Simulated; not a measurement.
**ZnPt: geometry relaxation (part 1 of 2)**

System: ZnPt (P4/mmm, 2 atoms in the cell).
Method: DFT PBEsol, scalar-relativistic, plane waves, PAW, no spin polarisation.

The structure derives from an entry of the Crystallography Open Database. Figures and captions count atoms from 1; the log counts them from 0 in places.

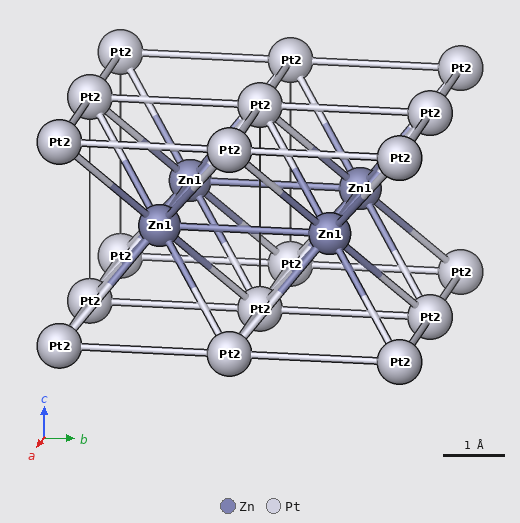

**Figure 1.** The input geometry (ball-and-stick view of the cell of the calculation, repeated 2 × 2 × 1, seen slightly off an axis; atoms are numbered from 1 in the order of the input).

### Input file
```yaml
crystal:
  lattice:
    - [2.8357628876, 0.0, 0.0]
    - [0.0, 2.8357628876, 0.0]
    - [0.0, 0.0, 3.4699204783]
  atoms:
    - { symbol: Zn, position: [0.5, 0.5, 0.5] }
    - { symbol: Pt, position: [0.0, 0.0, 0.0] }
basis:
  ecutwfc: 420
kpoints:
  mp_grid: { grid: [16, 16, 12] }
hamiltonian:
  xc: pbesol
scf:
  occupations: { method: fermi_dirac, width: 0.15 }
output:
  forces: true
  stress: true
  eigenvalues: true
relax:
  adjacent_minimum: "off"
  f_tol: 0.001
  max_steps: 60
  cell: { stress_tol: 0.01 }
```

Run as:
```bash
dft run input.yaml --threads 1 --pin off --max-ram 2560MiB --backend cpu --events-out ev --progress --plain --runs-dir out
```

### What the program printed
```
Engine: dft, aarch64-unknown-linux-gnu
Pseudopotentials: kind: paw
Pseudopotential: Zn, paw, valence charge 12, recommended cutoff 420 eV (normal), Zn.paw
Pseudopotential: Pt, paw, valence charge 18, recommended cutoff 420 eV (normal), Pt.paw
Functional definition: PBEsol
  exchange = pbesol_x
  correlation = pbesol_c
Crystal: 2 atoms, lattice volume = 27.904 Å³
Basis set: ecut = 420 eV, 543 PW (Γ), exchange–correlation on 40×40×48 points (8 copies of the dense FFT grid, shifted against one another)
Bands: 19, of which v1, the nominal top of the filled ones, is band 15 counted from 1 (14 counted from 0)
Symmetry: 16 space group operations
Space group: P4/mmm (ITA 123), of the structure as read, at distance tolerance 3.0e-5 Å
k-points: 315 of 3072
Non-local potential: Zn, projectors of the file, l = 0: 2, l = 1: 2, l = 2: 3, l = 3: 1
Non-local potential: Pt, projectors of the file, l = 0: 3, l = 1: 2, l = 2: 2, l = 3: 1
PAW form: soft (Blöchl's): semilocal exchange-correlation on the pseudo side does not see the compensation charge
PAW frozen core: Zn, regenerated for the run's functional, and the local potential with it (the file was generated under x = pbe(κ = 0.804, μ = 0.2195149727645171), c = pbe(β = 0.06672455060314922))
PAW frozen core: Pt, regenerated for the run's functional, and the local potential with it (the file was generated under x = pbe(κ = 0.804, μ = 0.2195149727645171), c = pbe(β = 0.06672455060314922))
PAW one-centre angular grid: Zn, 590 points (default); XC on 64 Gauss nodes
PAW one-centre angular grid: Pt, 590 points (default); XC on 64 Gauss nodes
Initial density: superposition of atomic densities (neutral atoms: chi_scale 0, normalization atom), corrected by the library's trained network
Initial wavefunctions: pseudopotential atomic-orbital guess
Functional: x = pbesol(κ = 0.804, μ = 0.12345679012345678), c = pbesol(β = 0.046)
SCF iter   1: F=—  HF=-15665.888268 eV  |F-HF|=—  |Δ(HF+E_count)|=         —  Δρ=9.31e-3  dr2=2.49e-2  ethr=1.77e-3  ⟨swp⟩=4.9  Hψ=25185  notcnv=0
preconditioner: auto → none  [metal: Δε(μ)=0.041 eV  Ē_g=11.882 eV  σ=0.150 eV  W_gap=0.07  n_scr=6 (ndim 8)  ℏωp=33.0 eV  f_vac=0.000  D(μ)=0.44/eV (n_scr^D=0)  sad-step TF]
SCF iter   2: F=—  HF=-15665.885236 eV  |F-HF|=—  |Δ(HF+E_count)|=   3.03e-3  Δρ=5.28e-3  dr2=1.11e-2  ethr=8.29e-5  ⟨swp⟩=1.5  Hψ=10115  notcnv=0
SCF iter   3: F=—  HF=-15665.883201 eV  |F-HF|=—  |Δ(HF+E_count)|=   2.04e-3  Δρ=2.87e-3  dr2=1.46e-3  ethr=3.68e-5  ⟨swp⟩=2.2  Hψ=8714  notcnv=0
SCF iter   4: F=—  HF=-15665.882488 eV  |F-HF|=—  |Δ(HF+E_count)|=   7.13e-4  Δρ=3.84e-4  dr2=1.88e-5  ethr=4.86e-6  ⟨swp⟩=2.0  Hψ=9016  notcnv=0
SCF iter   5: F=—  HF=-15665.882475 eV  |F-HF|=—  |Δ(HF+E_count)|=   1.33e-5  Δρ=5.96e-5  dr2=6.15e-7  ethr=6.25e-8  ⟨swp⟩=2.6  Hψ=11540  notcnv=0
SCF iter   6: F=-15665.882475 eV  HF=-15665.882475 eV  |F-HF|=6.93e-9  |Δ(HF+E_count)|=   6.71e-8  Δρ=1.11e-5  dr2=1.77e-8  ethr=3.33e-10  ⟨swp⟩=5.1  Hψ=26188  notcnv=0
SCF 1 converged in 6 iterations: F = -15665.882475 eV  dr2 = 1.77e-8
  greatest PAW one-centre occupation: 1.000 electrons in one spin orbital (limit 2), on the Pt atom at site 1 (counted from 0), in its partial waves of l = 0
relax step   1: F+E_penalty+E_count = -15665.88247487 eV  Δ(F+E_penalty+E_count) = +0.000e0 eV  max|allowed force component| = 4.023e-29 eV/Å  Δτ_max = 0.0000 Å  P = +0.100 GPa  Ω = 27.904 Å³  (6 SCF iters, dr2 threshold 1.00e-7 eV, accepted)
Crystal: 2 atoms, lattice volume = 27.919 Å³
Initial density: handed on by an earlier stage of this run
Initial wavefunctions: those handed on with the density
iter 1 solved again at ethr=5.66e-8 eV; its pass at ethr=3.10e-3 eV (dr2=1.70e-5 eV) is discarded
SCF iter   1: F=—  HF=-15665.882567 eV  |F-HF|=—  |Δ(HF+E_count)|=         —  Δρ=1.79e-4  dr2=4.44e-6  ethr=5.66e-8  ⟨swp⟩=3.1  Hψ=33701  notcnv=0
preconditioner: auto → none  [metal: Δε(μ)=0.007 eV  Ē_g=11.916 eV  σ=0.150 eV  W_gap=0.01  n_scr=6 (ndim 8)  ℏωp=33.0 eV  f_vac=0.000  D(μ)=0.44/eV (n_scr^D=0)]
SCF iter   2: F=—  HF=-15665.882550 eV  |F-HF|=—  |Δ(HF+E_count)|=   1.74e-5  Δρ=8.60e-5  dr2=7.33e-7  ethr=1.48e-8  ⟨swp⟩=1.1  Hψ=6033  notcnv=0
iter 3 did not close the SCF: its close was put off for the readings that it lacked (scf_convergence_deferred on its scf_iter line)
SCF iter   3: F=-15665.882549 eV  HF=-15665.882549 eV  |F-HF|=2.47e-8  |Δ(HF+E_count)|=   1.08e-7  Δρ=1.17e-5  dr2=2.24e-8  ethr=2.44e-9  ⟨swp⟩=1.0  Hψ=6091  notcnv=0
iter 4 did not close the SCF: its close was put off for the readings that it lacked (scf_convergence_deferred on its scf_iter line)
SCF iter   4: F=-15665.882549 eV  HF=-15665.882549 eV  |F-HF|=4.28e-9  |Δ(HF+E_count)|=   4.51e-9  Δρ=4.11e-6  dr2=2.37e-9  ethr=7.48e-11  ⟨swp⟩=2.0  Hψ=9414  notcnv=0
iter 5 did not close the SCF: its close was put off for the readings that it lacked (scf_convergence_deferred on its scf_iter line)
SCF iter   5: F=-15665.882549 eV  HF=-15665.882549 eV  |F-HF|=1.09e-11  |Δ(HF+E_count)|=   1.19e-9  Δρ=6.94e-7  dr2=5.28e-11  ethr=7.89e-12  ⟨swp⟩=2.0  Hψ=8619  notcnv=0
SCF iter   6: F=-15665.882549 eV  HF=-15665.882549 eV  |F-HF|=3.64e-12  |Δ(HF+E_count)|=    0.00e0  Δρ=1.45e-7  dr2=1.91e-12  ethr=1.00e-12  ⟨swp⟩=1.1  Hψ=13261  notcnv=0
SCF 2 converged in 6 iterations: F = -15665.882549 eV  dr2 = 1.91e-12
relax step   2: F+E_penalty+E_count = -15665.88254948 eV  Δ(F+E_penalty+E_count) = -7.461e-5 eV  max|allowed force component| = 1.806e-28 eV/Å  Δτ_max = 0.0000 Å  P = +0.006 GPa  Ω = 27.919 Å³  energy of the carried Pulay correction = -9.497e-6 eV  (6 SCF iters, dr2 threshold 2.00e-7 eV, accepted)
Crystal: 2 atoms, lattice volume = 27.916 Å³
iter 1 solved again at ethr=3.61e-8 eV; its pass at ethr=3.10e-3 eV (dr2=1.08e-5 eV) is discarded
SCF iter   1: F=—  HF=-15665.882586 eV  |F-HF|=—  |Δ(HF+E_count)|=         —  Δρ=1.46e-4  dr2=2.09e-6  ethr=3.61e-8  ⟨swp⟩=2.8  Hψ=32906  notcnv=0
preconditioner: auto → none  [metal: Δε(μ)=0.005 eV  Ē_g=11.915 eV  σ=0.150 eV  W_gap=0.01  n_scr=6 (ndim 8)  ℏωp=33.0 eV  f_vac=0.000  D(μ)=0.44/eV (n_scr^D=0)]
SCF iter   2: F=—  HF=-15665.882569 eV  |F-HF|=—  |Δ(HF+E_count)|=   1.66e-5  Δρ=6.78e-5  dr2=3.92e-7  ethr=6.97e-9  ⟨swp⟩=1.0  Hψ=5992  notcnv=0
iter 3 did not close the SCF: its close was put off for the readings that it lacked (scf_convergence_deferred on its scf_iter line)
SCF iter   3: F=-15665.882569 eV  HF=-15665.882569 eV  |F-HF|=1.13e-8  |Δ(HF+E_count)|=   3.98e-8  Δρ=8.78e-6  dr2=1.06e-8  ethr=1.31e-9  ⟨swp⟩=1.0  Hψ=6051  notcnv=0
iter 4 did not close the SCF: its close was put off for the readings that it lacked (scf_convergence_deferred on its scf_iter line)
SCF iter   4: F=-15665.882569 eV  HF=-15665.882569 eV  |F-HF|=2.23e-9  |Δ(HF+E_count)|=   3.00e-9  Δρ=2.84e-6  dr2=1.13e-9  ethr=3.54e-11  ⟨swp⟩=2.0  Hψ=9826  notcnv=0
iter 5 did not close the SCF: its close was put off for the readings that it lacked (scf_convergence_deferred on its scf_iter line)
SCF iter   5: F=-15665.882569 eV  HF=-15665.882569 eV  |F-HF|=3.64e-12  |Δ(HF+E_count)|=  6.24e-10  Δρ=5.61e-7  dr2=2.91e-11  ethr=3.77e-12  ⟨swp⟩=2.0  Hψ=8836  notcnv=0
SCF iter   6: F=-15665.882569 eV  HF=-15665.882569 eV  |F-HF|=1.82e-12  |Δ(HF+E_count)|=  3.64e-12  Δρ=1.19e-7  dr2=1.14e-12  ethr=1.00e-12  ⟨swp⟩=1.2  Hψ=13352  notcnv=0
SCF 3 converged in 6 iterations: F = -15665.882569 eV  dr2 = 1.14e-12
relax step   3: F+E_penalty+E_count = -15665.88256899 eV  Δ(F+E_penalty+E_count) = -1.950e-5 eV  max|allowed force component| = 1.262e-29 eV/Å  Δτ_max = 0.0000 Å  P = +0.049 GPa  Ω = 27.916 Å³  energy of the carried Pulay correction = -5.411e-6 eV  (6 SCF iters, dr2 threshold 2.79e-8 eV, accepted)
Crystal: 2 atoms, lattice volume = 27.926 Å³
iter 1 solved again at ethr=2.27e-9 eV; its pass at ethr=3.10e-3 eV (dr2=6.82e-7 eV) is discarded
SCF iter   1: F=—  HF=-15665.882578 eV  |F-HF|=—  |Δ(HF+E_count)|=         —  Δρ=4.48e-5  dr2=7.18e-7  ethr=2.27e-9  ⟨swp⟩=2.0  Hψ=30742  notcnv=0
preconditioner: auto → none  [metal: Δε(μ)=0.003 eV  Ē_g=11.911 eV  σ=0.150 eV  W_gap=0.00  n_scr=6 (ndim 8)  ℏωp=33.0 eV  f_vac=0.000  D(μ)=0.44/eV (n_scr^D=0)]
SCF iter   2: F=—  HF=-15665.882562 eV  |F-HF|=—  |Δ(HF+E_count)|=   1.65e-5  Δρ=1.54e-5  dr2=4.42e-8  ethr=2.27e-9  ⟨swp⟩=2.1  Hψ=7111  notcnv=0
iter 3 did not close the SCF: its close was put off for the readings that it lacked (scf_convergence_deferred on its scf_iter line)
SCF iter   3: F=-15665.882562 eV  HF=-15665.882562 eV  |F-HF|=1.63e-9  |Δ(HF+E_count)|=   1.19e-8  Δρ=3.47e-6  dr2=2.66e-9  ethr=1.47e-10  ⟨swp⟩=1.6  Hψ=7866  notcnv=0
iter 4 did not close the SCF: its close was put off for the readings that it lacked (scf_convergence_deferred on its scf_iter line)
SCF iter   4: F=-15665.882562 eV  HF=-15665.882562 eV  |F-HF|=9.09e-11  |Δ(HF+E_count)|=  4.60e-10  Δρ=7.62e-7  dr2=7.46e-11  ethr=8.86e-12  ⟨swp⟩=2.4  Hψ=9201  notcnv=0
iter 5 did not close the SCF: its close was put off for the readings that it lacked (scf_convergence_deferred on its scf_iter line)
SCF iter   5: F=-15665.882562 eV  HF=-15665.882562 eV  |F-HF|=0.00e0  |Δ(HF+E_count)|=  2.55e-11  Δρ=2.39e-7  dr2=5.26e-12  ethr=1.00e-12  ⟨swp⟩=2.0  Hψ=7658  notcnv=0
SCF iter   6: F=-15665.882562 eV  HF=-15665.882562 eV  |F-HF|=1.82e-12  |Δ(HF+E_count)|=    0.00e0  Δρ=4.87e-8  dr2=1.74e-13  ethr=1.00e-12  ⟨swp⟩=1.9  Hψ=15131  notcnv=0
SCF 4 converged in 6 iterations: F = -15665.882562 eV  dr2 = 1.74e-13
relax step   4: F+E_penalty+E_count = -15665.88256200 eV  Δ(F+E_penalty+E_count) = +6.981e-6 eV  max|allowed force component| = 1.262e-29 eV/Å  Δτ_max = 0.0000 Å  P = -0.030 GPa  Ω = 27.926 Å³  energy of the carried Pulay correction = -1.319e-5 eV  (6 SCF iters, dr2 threshold 7.54e-9 eV, accepted)
Crystal: 2 atoms, lattice volume = 27.922 Å³
iter 1 solved again at ethr=3.12e-10 eV; its pass at ethr=3.10e-3 eV (dr2=9.37e-8 eV) is discarded
```

Timing: the PBEsol cell relaxation behind this (2 atoms in its input) took 97 s of wall time on one thread of Arm Neoverse N1, with a peak memory of 0.5 GiB. The host was shared with other jobs. The program was a development build.
